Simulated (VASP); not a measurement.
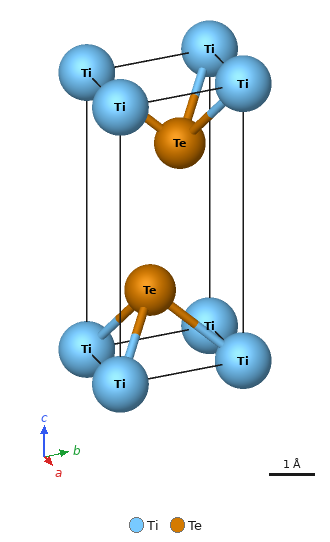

Figure 1. The structure as given in the input (ball-and-stick view of the cell of the calculation, seen slightly off an axis).

TiTe2: geometry relaxation (part 1 of 2)

TiTe2 (P-3m1, 3 atoms in the cell), computed with Kohn-Sham DFT of a periodic cell, LDA, VASP PAW LDA potentials, recommended, no spin polarisation (VASP 6.6.1).

The structure derives from an entry of the Crystallography Open Database.

### INCAR
```
PREC     = Accurate       # precision mode
ENCUT    = 520            # plane-wave cutoff, eV
EDIFF    = 1E-7           # SCF threshold, eV
ISMEAR   = 0              # smearing method
SIGMA    = 0.02           # smearing width, eV
LREAL    = F              # projectors in reciprocal space
LASPH    = T              # aspherical terms in the spheres
NELM     = 80             # most SCF steps
ALGO     = Normal         # electronic algorithm
ISIF     = 2              # what is computed and relaxed
LWAVE    = F              # write WAVECAR
LCHARG   = F              # write CHGCAR
GGA      = CA             # functional
IBRION   = 2              # ionic algorithm
NSW      = 80             # ionic steps
EDIFFG   = -0.002         # ionic threshold
```

### KPOINTS
```
regular mesh
0
Gamma
  9 9 6
```

### POSCAR
```
TiTe2                                   
1.0
    3.6941275478     -0.0000000000      0.0000000000
   -1.8470637739      3.1992083012      0.0000000000
    0.0000000000      0.0000000000      6.3623360052
  Ti              Te            
     1     2
Direct
     0.0000000000000000    0.0000000000000000    0.0000000000000000
     0.6666666699999979    0.3333333300000021    0.2700600092966384
     0.3333333300000021    0.6666666699999979    0.7299399907033687
```

Machine: 1 thread of Intel Xeon (Granite Rapids), 64 GiB of memory available, shared host.

Launched with:
```bash
cat potpaw_LDA.64/Ti_sv/POTCAR potpaw_LDA.64/Te/POTCAR > POTCAR
mpirun -np 1 vasp_std > vasp.out
```

### OSZICAR
```
N       E                     dE             d eps       ncg     rms          rms(c)
DAV:   1     0.174214550248E+03    0.17421E+03   -0.11105E+04  1984   0.140E+03
DAV:   2    -0.364582637603E+01   -0.17786E+03   -0.17638E+03  2144   0.338E+02
DAV:   3    -0.199408744551E+02   -0.16295E+02   -0.15898E+02  3400   0.908E+01
DAV:   4    -0.203592986685E+02   -0.41842E+00   -0.41816E+00  2376   0.149E+01
DAV:   5    -0.203766801512E+02   -0.17381E-01   -0.17380E-01  3272   0.275E+00    0.124E+01
DAV:   6    -0.204296075439E+02   -0.52927E-01   -0.46429E+01  2696   0.432E+01    0.132E+01
DAV:   7    -0.185617644719E+02    0.18678E+01   -0.32551E+01  2768   0.343E+01    0.492E+00
DAV:   8    -0.183434333466E+02    0.21833E+00   -0.16612E+00  2440   0.934E+00    0.182E+00
DAV:   9    -0.183523297887E+02   -0.88964E-02   -0.17199E-01  2696   0.270E+00    0.126E+00
DAV:  10    -0.183447004669E+02    0.76293E-02   -0.27140E-01  2560   0.374E+00    0.824E-01
DAV:  11    -0.183399280048E+02    0.47725E-02   -0.28688E-02  2536   0.121E+00    0.380E-01
DAV:  12    -0.183398966777E+02    0.31327E-04   -0.47857E-04  2256   0.171E-01    0.232E-01
DAV:  13    -0.183398234532E+02    0.73224E-04   -0.35313E-04  2768   0.129E-01    0.531E-02
DAV:  14    -0.183398225577E+02    0.89556E-06   -0.73153E-06  2168   0.231E-02    0.437E-02
DAV:  15    -0.183398174992E+02    0.50585E-05   -0.16565E-05  2872   0.282E-02    0.205E-02
DAV:  16    -0.183398164696E+02    0.10296E-05   -0.78973E-06  2816   0.173E-02    0.159E-03
DAV:  17    -0.183398164805E+02   -0.10979E-07   -0.10593E-07  1288   0.321E-03
   1 F= -.18339816E+02 E0= -.18339638E+02  d E =-.183398E+02
       N       E                     dE             d eps       ncg     rms          rms(c)
DAV:   1    -0.183416417189E+02   -0.18252E-02   -0.69740E-02  1984   0.121E+00    0.122E-01
DAV:   2    -0.183418805653E+02   -0.23885E-03   -0.37930E-03  2504   0.404E-01    0.985E-02
DAV:   3    -0.183418418985E+02    0.38667E-04   -0.73591E-04  2840   0.184E-01    0.542E-02
DAV:   4    -0.183418340215E+02    0.78770E-05   -0.69418E-05  2456   0.521E-02    0.493E-02
DAV:   5    -0.183418331270E+02    0.89455E-06   -0.92488E-06  2128   0.258E-02    0.614E-03
DAV:   6    -0.183418331397E+02   -0.12757E-07   -0.72099E-07  2568   0.639E-03
   2 F= -.18341833E+02 E0= -.18341662E+02  d E =-.201666E-02
       N       E                     dE             d eps       ncg     rms          rms(c)
DAV:   1    -0.183423487365E+02   -0.51561E-03   -0.82087E-02  1984   0.131E+00    0.136E-01
DAV:   2    -0.183426274965E+02   -0.27876E-03   -0.45236E-03  2496   0.444E-01    0.106E-01
DAV:   3    -0.183425803000E+02    0.47197E-04   -0.91578E-04  2832   0.206E-01    0.568E-02
DAV:   4    -0.183425703101E+02    0.99899E-05   -0.89459E-05  2448   0.592E-02    0.509E-02
DAV:   5    -0.183425694202E+02    0.88989E-06   -0.10029E-05  2144   0.274E-02    0.644E-03
DAV:   6    -0.183425694324E+02   -0.12180E-07   -0.76709E-07  2616   0.666E-03
   3 F= -.18342569E+02 E0= -.18342392E+02  d E =-.275295E-02
```

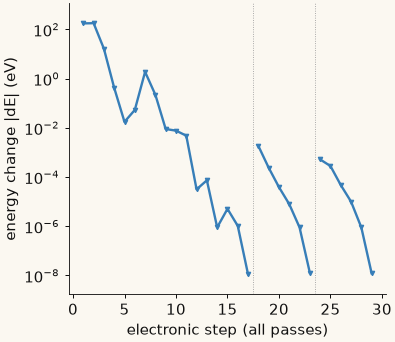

Figure 2. Convergence of the self-consistent field: energy change |dE| against the electronic step. Each stretch between dotted lines is the SCF of one geometry step of a relaxation. The 3 ionic steps take 6 to 17 electronic steps each. The density is held fixed in the first few steps, and dE rises again when its update begins.

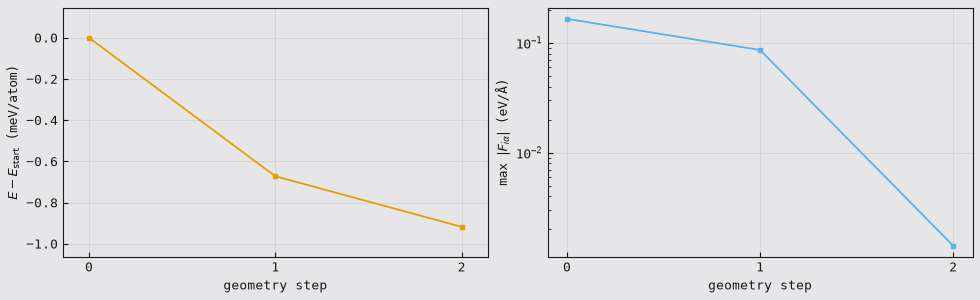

Figure 3. Progress of the relaxation, step by step (steps are counted from 0).

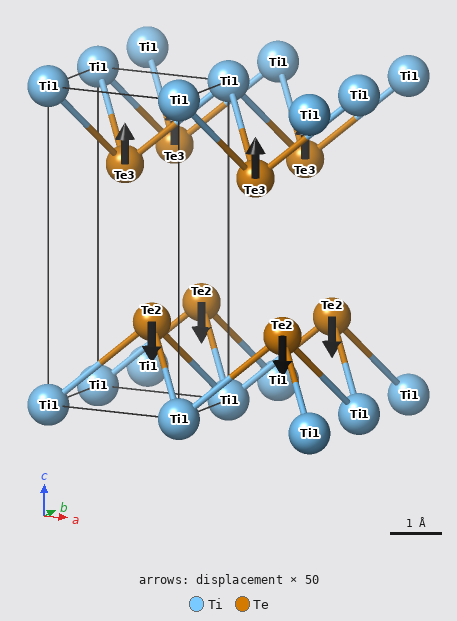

Figure 4. The starting structure with the displacements as black arrows, magnified 50 times (ball-and-stick view of the cell of the calculation, repeated 2 × 2 × 1, seen slightly off an axis). The energy falls by 0.9 meV per atom in 2 geometry steps. The largest force component goes from 0.17 to 0.0014 eV/Å. The largest moves, 0.017 Å, are those of Te2 and Te3. Ti stays in place. The cell stays as it was. Among the contacts that change: Ti1–Te2 2.739 → 2.728 Å. The space group stays P-3m1 (No. 164). (Atoms are counted from 1 in the order of the input.)

### Parts of OUTCAR
```
PREC = Accurate
   ENCUT = 520
   EDIFF = 1E-7
   ISMEAR = 0
   LREAL = F
   LASPH = T
   NELM = 80
   ISIF = 2
   GGA = CA
   IBRION = 2
   NSW = 80
   EDIFFG = -0.002

 ion  position               nearest neighbor table
   1  0.000  0.000  0.000-   3 2.74   2 2.74   3 2.74   2 2.74   3 2.74   2 2.74
   2  0.667  0.333  0.270-   1 2.74   1 2.74   1 2.74   3 3.62   3 3.62   3 3.62
   3  0.333  0.667  0.730-   1 2.74   1 2.74   1 2.74   2 3.62   2 3.62   2 3.62

  LATTYP: Found a hexagonal cell.
 ALAT       =     3.6941275478
 C/A-ratio  =     1.7222837931

  Lattice vectors:

 A1 = (   3.6941275478,   0.0000000000,   0.0000000000)
 A2 = (  -1.8470637739,   3.1992083012,   0.0000000000)
 A3 = (   0.0000000000,   0.0000000000,   6.3623360052)

Analysis of symmetry for initial positions (statically):
=====================================================================
 Subroutine PRICEL returns:
 Original cell was already a primitive cell.

 Routine SETGRP: Setting up the symmetry group for a
 hexagonal supercell.

 Subroutine GETGRP returns: Found 12 space group operations
 (whereof 12 operations were pure point group operations)
 out of a pool of 24 trial point group operations.

The static configuration has the point symmetry D_3d.

Analysis of symmetry for dynamics (positions and initial velocities):
=====================================================================
 Subroutine PRICEL returns:
 Original cell was already a primitive cell.

 Routine SETGRP: Setting up the symmetry group for a
 hexagonal supercell.

 Subroutine GETGRP returns: Found 12 space group operations
 (whereof 12 operations were pure point group operations)
 out of a pool of 24 trial point group operations.

The dynamic configuration has the point symmetry D_3d.

 Subroutine INISYM returns: Found 12 space group operations
 (whereof 12 operations are pure point group operations),
 and found     1 'primitive' translations

----------------------------------------------------------------------------------------

                                     Primitive cell

  volume of cell :      75.1919

  direct lattice vectors                    reciprocal lattice vectors
     3.694127548  0.000000000  0.000000000     0.270699911  0.156288667  0.000000000
    -1.847063774  3.199208301  0.000000000     0.000000000  0.312577333  0.000000000
     0.000000000  0.000000000  6.362336005     0.000000000  0.000000000  0.157174975

  length of vectors
     3.694127548  3.694127548  6.362336005     0.312577333  0.312577333  0.157174975

  position of ions in fractional coordinates (direct lattice)
     0.000000000  0.000000000  0.000000000
     0.666666670  0.333333330  0.270060009
     0.333333330  0.666666670  0.729939991

  ion indices of the primitive-cell ions
   primitive index   ion index
                 1           1
                 2           2
                 3           3

----------------------------------------------------------------------------------------

 KPOINTS: regular mesh

Automatic generation of k-mesh.
 Grid dimensions read from file:
 generate k-points for:    9    9    6

 Generating k-lattice:

  Cartesian coordinates                     Fractional coordinates (reciprocal lattice)
     0.030077768  0.017365407  0.000000000     0.111111111  0.000000000  0.000000000
     0.000000000  0.034730815  0.000000000     0.000000000  0.111111111  0.000000000
     0.000000000  0.000000000  0.026195829     0.000000000  0.000000000  0.166666667

  Length of vectors
     0.034730815  0.034730815  0.026195829

  Shift w.r.t. Gamma in fractional coordinates (k-lattice)
     0.000000000  0.000000000  0.000000000

 Subroutine IBZKPT returns following result:
 ===========================================

 Found     62 irreducible k-points:

 Following reciprocal coordinates:
            Coordinates               Weight
  0.000000  0.000000  0.000000      1.000000
  0.111111 -0.000000  0.000000      6.000000
  0.222222 -0.000000  0.000000      6.000000
  0.333333 -0.000000  0.000000      6.000000
  0.444444 -0.000000  0.000000      6.000000
  0.111111  0.111111  0.000000      6.000000
  0.222222  0.111111  0.000000     12.000000
  0.333333  0.111111  0.000000     12.000000
  0.444444  0.111111  0.000000      6.000000
  0.222222  0.222222  0.000000      6.000000
  0.333333  0.222222  0.000000     12.000000
  0.333333  0.333333  0.000000      2.000000
  0.000000  0.000000  0.166667      2.000000
  0.111111 -0.000000  0.166667      6.000000
  0.000000  0.111111  0.166667      6.000000
  0.222222 -0.000000  0.166667      6.000000
  0.000000  0.222222  0.166667      6.000000
  0.333333 -0.000000  0.166667      6.000000
  0.000000  0.333333  0.166667      6.000000
  0.444444 -0.000000  0.166667      6.000000
  0.000000  0.444444  0.166667      6.000000
  0.111111  0.111111  0.166667     12.000000
  0.222222  0.111111  0.166667     12.000000
 -0.111111  0.333333  0.166667     12.000000
 [... further k-points ...]
   k-points           NKPTS =     62   k-points in BZ     NKDIM =     62   number of bands    NBANDS=     16
   number of dos      NEDOS =    301   number of ions     NIONS =      3
   total plane-waves  NPLWV =  37632
   dimension x,y,z NGX =    28 NGY =   28 NGZ =   48
   dimension x,y,z NGXF=    56 NGYF=   56 NGZF=   96
   ions per type =               1   2
   NGX,Y,Z   is equivalent  to a cutoff of  12.60, 12.60, 12.54 a.u.
   NGXF,Y,Z  is equivalent  to a cutoff of  25.20, 25.20, 25.08 a.u.
 SYSTEM =  unknown system
   PREC   = accura    normal or accurate (medium, high low for compatibility)
   ISTART =      0    job   : 0-new  1-cont  2-samecut
   ICHARG =      2    charge: 1-file 2-atom 10-const
   ISPIN  =      1    spin polarized calculation?
   LNONCOLLINEAR =      F non collinear calculations
   LSORBIT =      F    spin-orbit coupling
   LASPH  =      T    aspherical Exc in radial PAW
   ENCUT  =  520.0 eV  38.22 Ry    6.18 a.u.   6.87  6.87 11.83*2*pi/ulx,y,z
   NELM   =     80;   NELMIN=  2; NELMDL= -5     # of ELM steps
   EDIFF  = 0.1E-06   stopping-criterion for ELM
   LREAL  =      F    real-space projection
   EDIFFG = -.2E-02   stopping-criterion for IOM
   NSW    =     80    number of steps for IOM
   IBRION =      2    ionic relax: 0-MD 1-quasi-New 2-CG
   NFREE  =      1    steps in history (QN), initial steepest desc. (CG)
   ISIF   =      2    stress and relaxation
   ISYM   =      2    0-nonsym 1-usesym 2-fastsym
   POTIM  = 0.5000    time-step for ionic-motion
   TEBEG  =    0.0;   TEEND  =   0.0 temperature during run
   PSTRESS=    0.0 pullay stress
   NELECT =      24.0000    total number of electrons
   NUPDOWN=      -1.0000    fix difference up-down
   EMIN   =  10.00;   EMAX   =-10.00  energy-range for DOS
   EFERMI =   0.00;   METHOD = LEGACY
   ISMEAR =     0;   SIGMA  =   0.02  broadening in eV -4-tet -1-fermi 0-gaus
   EFERMI_NEDOS =   21; number of points for ismear=-14 and -15
   IALGO  =     38    algorithm
   IMIX   =      4    mixing-type and parameters
     AMIX     =   0.40;   BMIX     =  1.00
     AMIX_MAG =   1.60;   BMIX_MAG =  1.00
  volume/ion in A,a.u.               =      25.06       169.14
  Fermi-wavevector in a.u.,A,eV,Ry     =   1.118806  2.114237 17.030788  1.251728
  Thomas-Fermi vector in A             =   2.255440
   LORBIT       =      0    0 simple, 1 ext, 2 COOP (PROOUT), +10 PAW based schemes
   GGA     = CA    functional components
   LHFCALC =     F    Hartree Fock is set to
   AEXX    =    0.0000 exact exchange contribution
   IVDW    =     0    specifies the selected vdW correction
   LEPSILON=     F    determine dielectric tensor
   LRPA    =     F    only Hartree local field effects (RPA)
 conjugate gradient relaxation of ions
 non-spin polarized calculation
 Gauss-broadening in eV      SIGMA  =   0.02
  energy-cutoff  :      520.00
  volume of cell :       75.19
 maximum number of plane-waves:      2040
   NGX = 13   NGY = 13   NGZ = 23
```

Cost: the LDA relaxation behind this (3 atoms in its input) took 57 s on one MPI rank of Intel Xeon 6975P-C (Granite Rapids). The machine was shared, so the time is rough.
